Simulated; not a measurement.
# V_S (+2) in a 54-atom cell of MgS (Fm-3m), part 2 of 2

How does the lattice of MgS (Fm-3m) respond to V_S at charge +2, and which states lie at the filling edge? The model is a cell of 54 host atoms with 1 S taken out.

Plane-wave PAW DFT, PBEsol; relaxation and single points of a defect supercell at fixed charge in a uniform background.

So far: The starting structure; Geometry, PBEsol.

### 3. Single point on the relaxed structure

Level of this step: plane-wave PAW DFT, PBEsol; single point of a charged defect supercell on the structure relaxed with PBEsol.

Defect states can disperse in a cell of this size, so the energy is taken again at a 2×2×2 shifted mesh, on the relaxed structure. This run also reports how far each state near the gap is spread.

The sampling is now a 2×2×2 shifted mesh.

qp2.point/input.yaml

```yaml
crystal:
  checkpoint: "../qp2.relax.run"
  host: checkpoint
total_charge: 2
basis:
  ecutwfc: 420
  xc_grid: 2
hamiltonian:
  xc: pbesol
kpoints:
  mp_grid: { grid: [2, 2, 2], shift: [0.5, 0.5, 0.5] }
scf:
  occupations: { method: fermi_dirac, width: 0.01 }
  max_iter: 100
output:
  forces: true
  eigenvalues: true
  charged_corrections:
    epsilon: 5.53
    static_epsilon: 14.81
    defect_position: [0.5, 0.5, 0.5]
  eigenstates: { localisation: true }
  populations: true
  band_densities: [{ bands: [v1, v1] }, { bands: [c1, c1] }]
  write_density: true
  write_potential: true
  volumetric_format: npy
  elf: true
checkpoint:
  read: "../qp2.relax.run"
  write: "../qp2.point.run"
  compress: false
  write_wavefunctions: false
  write_every: 100000
```

The run is started by

```
$ dft run input.yaml --threads 4 --pin off --max-ram 7536MiB --backend cpu --events-out ev --progress --plain --runs-dir out
```

Numbers of over 12 decimals in the logs are rounded to 6 here.

What it wrote:

```text
[...]
crystal.checkpoint: the structure is that of <dir>, a `relax` run, at its step 5: its result, under pbesol at a charge of 2 e; 53 atoms read, 0 with a starting moment; crystal.structure_sha256 for this input is
[...]
Crystal: 53 atoms, lattice volume = 939.229 Å³
Basis set: ecut = 420 eV, 18197 PW (Γ), exchange–correlation on 150×150×150 points (8 copies of the dense FFT grid, shifted against one another)
Bands: 265, of which v1, the nominal top of the filled ones, is band 212 counted from 1 (211 counted from 0)
Symmetry: 1 space group operations
[...]
k-points: 4 of 8 (time reversal used)
[...]
Stability of the state it starts from, as read at its close in the unpolarized treatment: not read negative (Ritz values of 1 − χ₀K, real part plus size of imaginary part, from 1.0 to 1.2, by its mixing steps under no symmetry)
[...]
iter 1 solved again at ethr=2.03e-5 eV; its pass at ethr=3.10e-3 eV (dr2=8.61e-2 eV) is discarded
[...]
SCF iter   7: F=-74724.855497 eV  HF=-74724.855497 eV  |F-HF|=2.05e-8  |Δ(HF+E_count)|=   6.11e-7  Δρ=1.17e-6  dr2=3.01e-8  ethr=2.36e-11  ⟨swp⟩=19.5  Hψ=9074  notcnv=0
SCF 1 converged in 7 iterations: F = -74724.855497 eV  dr2 = 3.01e-8
[...]
SCF converged after 7 iterations
Free energy (F): -74724.855497 eV
[...]
Internal energy: -74724.855497 eV  (E = F + TS)
E sigma→0 (E₀):  -74724.855497 eV
Fermi energy:    7.235972 eV
[...]
--- Forces (eV/Å), atoms counted from 1 ---
  atom   1  Mg     0.00096301    -0.00138762    -0.00051134
  atom   2  S     -0.00594317    -0.00596796    -0.00539383
  [... 19 atoms left out ...]
  atom  22  S     -0.02348672    -0.00160502    -0.02515897
  [... 5 atoms left out ...]
  atom  28  Mg     0.00613123     0.00698116     0.01613533
  atom  29  S      0.02207749     0.02360081     0.00205858
  [... 2 atoms left out ...]
  atom  32  Mg     0.00632998     0.01552286     0.00756730
  atom  33  S      0.02471293     0.00238535     0.02034621
  atom  34  Mg    -0.01595817    -0.00703009    -0.00717166
  [... 9 atoms left out ...]
  atom  44  Mg     0.01518584     0.00664587     0.00695364
  atom  45  S      0.00227798     0.02319931     0.02465142
  atom  46  Mg    -0.00600724    -0.01616241    -0.00788461
  [... 3 atoms left out ...]
  atom  50  Mg    -0.00771169    -0.00711219    -0.01565650
  [... 3 atoms left out ...]
  max |Σ_I F_I| component: 6.06e-7 eV/Å
--- Charged-cell corrections in eV (Makov–Payne, q = +2.000 e, ε = 5.530 of the electrons, 14.810 with the ions) ---
[...]
E_corr1          = +1.535934  (monopole, q²α_M/2εL)
  F Makov-Payne    = n/a  (the rows are of the electrons' constant alone; dft place-levels tells what screens the charge)
[...]
--- Band table (eV) ---
[...]
[... further k-points left out ...]
--- Löwdin populations: 53 sites ---
  site symbol       q [e]
     0     Mg      8.5380
     1      S      7.2670
  [... 19 atoms left out ...]
    21      S      7.2593
  [... 5 atoms left out ...]
    27     Mg      8.5676
    28      S      7.2593
  [... 2 atoms left out ...]
    31     Mg      8.5676
    32      S      7.2594
    33     Mg      8.5676
  [... 9 atoms left out ...]
    43     Mg      8.5676
    44      S      7.2594
    45     Mg      8.5676
  [... 3 atoms left out ...]
    49     Mg      8.5676
  [... 3 atoms left out ...]
  spilling = 0.009432 (of n_electrons = 424.000000)
--- Band densities, each state counted as filled ---
  window                                       electrons  max residual (eV)  cut levels
  bands: [v1, v1]                               2.000000             2.0e-9           1
  bands: [c1, c1]                               2.000000             9.0e-5           0
```

Wall time 67 s (4 threads of Arm Neoverse V2, shared host); peak memory 4.3 GiB; 4.2 min of CPU time.

Reading the cycles: dr2 is the Hartree energy of the density residual (eV), the measure of convergence; HF is the Harris–Foulkes estimate of the energy, which meets the free energy F at convergence.

Under PBEsol at a 2×2×2 shifted mesh the largest force component on this structure is 0.03 eV/Å.

From eigenstates.tsv, first k-point; energies on the run's zero. The participation number counts the atoms that a state is spread over, of 53; bands count from 0.

```csv
spin,band,energy (eV),occupation,participation,largest share on,share
both,206,5.819,2.00,24.2,S35,0.07
both,207,5.832,2.00,28.3,S12,0.05
both,208,5.926,2.00,31.6,S53,0.05
both,209,5.926,2.00,31.6,S53,0.05
both,210,6.179,2.00,29.6,S4,0.05
both,211,6.180,2.00,29.6,S20,0.05
both,212,8.286,0.00,16.4,Mg32,0.09
both,213,9.934,0.00,37.6,Mg1,0.05
both,214,9.952,0.00,36.6,Mg23,0.06
both,215,9.952,0.00,36.6,Mg30,0.06
both,216,10.165,0.00,35.6,Mg52,0.06
```

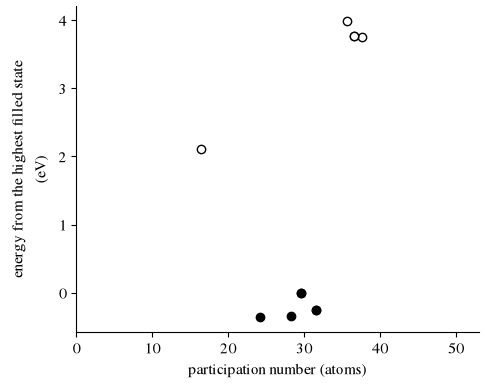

States next to the filling edge at the first k-point: energy against spread. Filled marks are occupied, open marks empty.

Under PBEsol at the first k-point of a 2×2×2 shifted mesh, the highest filled state is spread over 30 of 53 atoms, and the lowest empty one, 2.11 eV above it, is spread over 16 of 53 atoms.

Löwdin populations of the atoms near the centre, and their excess over far atoms of the same element, which can also hold differences between inequivalent host sites (the log counts sites from 0):

```csv
atom,distance from the centre (Å),electrons,excess
Mg34,2.84,8.568,0.012
Mg46,2.84,8.568,0.012
Mg50,2.84,8.568,0.012
Mg32,2.84,8.568,0.012
Mg28,2.84,8.568,0.012
Mg44,2.84,8.568,0.012
S29,3.58,7.259,-0.013
S33,3.58,7.259,-0.013
```

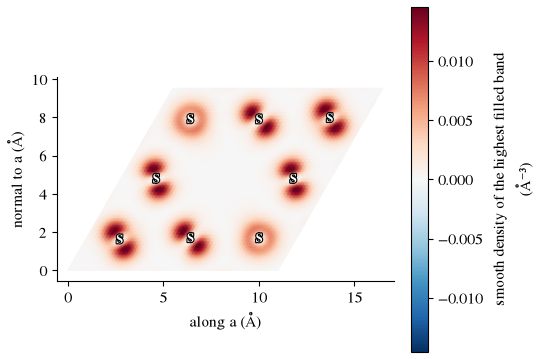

Smooth density of the highest filled band in the ac plane at fractional y = 0.500, through the centre, with atoms of S within 0.45 Å of it.

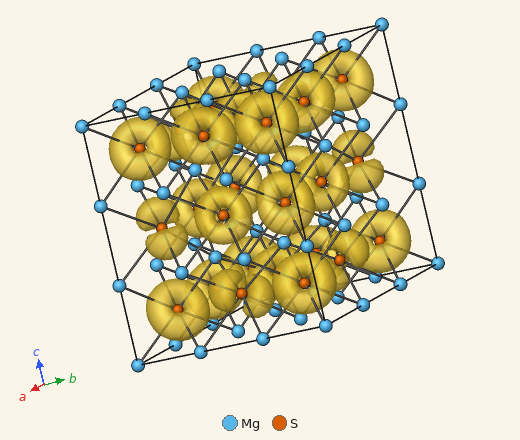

Surface of smooth density of the highest filled band = 0.0074 Å⁻³, which holds about 50 % of the integral of its size. Bonds to atoms that aren't drawn are left out.

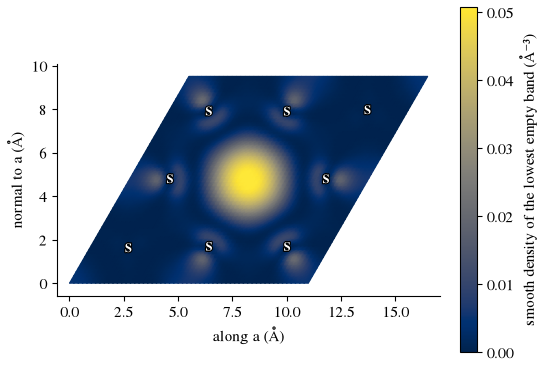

Smooth density of the lowest empty band in the ac plane at fractional y = 0.500, through the centre, with atoms of S within 0.45 Å of it.

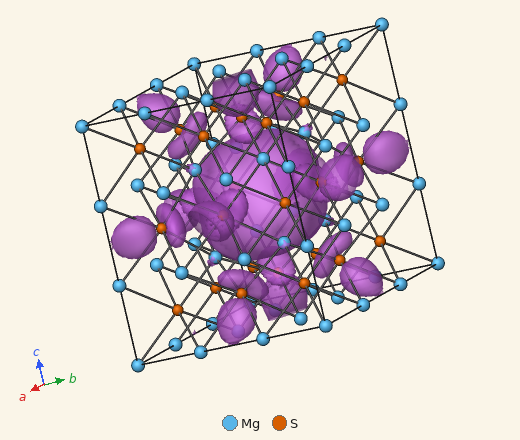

Surface of smooth density of the lowest empty band = 0.0051 Å⁻³, which holds about 70 % of the integral of its size. Bonds to atoms that aren't drawn are left out.

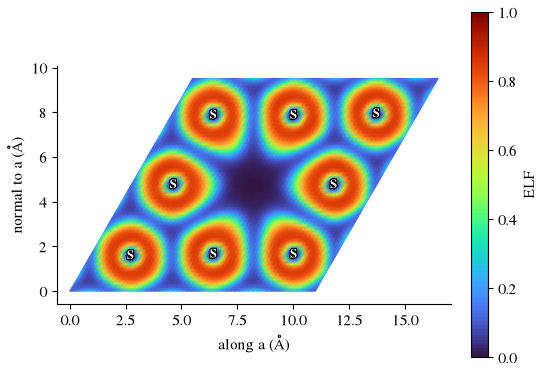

ELF in the ac plane at fractional y = 0.500, through the centre, with atoms of S within 0.45 Å of it. It is the smooth field of the valence electrons, not physical close to the nuclei.

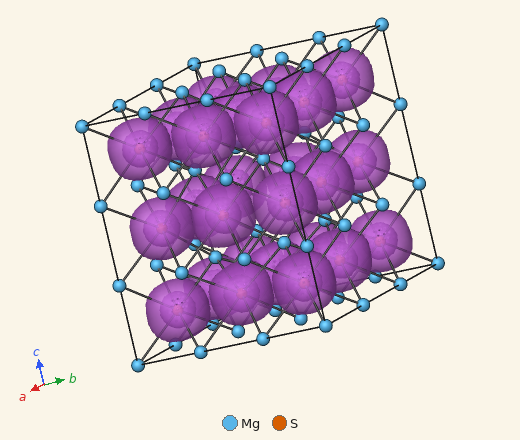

Surface of ELF = 0.8. Bonds to atoms that aren't drawn are left out.

From the caveats of place-levels on the PBEsol run of this state at a 2×2×2 shifted mesh, each cut to its opening words:

- charge +2: it parts from the run that its charge is read beside by 2 carriers, of which the mean alone is read, by its potential at epsilon 5.53, taken for that of held [...]
- charge +2: its alignment with the host at atomic sites is doubtful: the cell is too small to show whether the defect's potential has decayed: take a larger one

### 4. Summary of results

```json
{
  "charge": "+2",
  "total moment": "none, the run has no spin polarisation",
  "energy gained in the first finished relaxation of this state as set up": "1.72 eV, from the randomly displaced start",
  "largest displacement from the ideal sites": "0.25 Å",
  "atoms nearest to the centre": "Mg 2.84, Mg 2.84, Mg 2.84, Mg 2.84, Mg 2.84, Mg 2.84 Å",
  "correction by place-levels, image charge and alignment (PBEsol)": "0.13 eV",
  "highest filled state at the first k-point": "spread over 30 of 53 atoms",
  "lowest empty state at the first k-point": "2.11 eV above it, spread over 16 of 53 atoms"
}
```

What this shows: At charge +2 the cell relaxes by 1.72 eV from its start (a figure that depends in part on that start) in its first finished relaxation; after the last one (PBEsol) atoms stand up to 0.25 Å from the ideal sites; at the first k-point the highest filled state is spread over 30 of 53 atoms and the lowest empty one lies 2.11 eV above it. place-levels (PBEsol) holds charge +2 at 0 μB, and puts (+2/+1) at 1.37 eV above the valence top, with a gap of 2.73 eV. The energy fell by 1.715 eV from the randomly displaced start; against the sites as typed, Mg50 ends farthest off, by 0.25 Å, once the mean shift is taken out. Against a neutral run at the same places, place-levels reads the difference in charge as narrow (1.32 Å where it is widest against the cell, wide from 1.55 Å); the carrier so read can be that of either run. Limits: PBEsol makes the gap too small and tends to spread out bound carriers.

[Logs are printed without paths, hosts, clocks, repeated set-up lines and the standing remarks that a program may print on its own settings, such as how far it seeks lower states.]

[Hosts, paths, dates, database ids (printed as entryN), source tags and the programs' standing remarks are cut or masked in the printed files.]

[A defect's name tells the site on which it was built; relaxed atoms can leave that site.]

[For some hosts the program warned that the k-mesh of the response run may be too coarse for force constants and the static dielectric constant; such warnings are not shown here.]
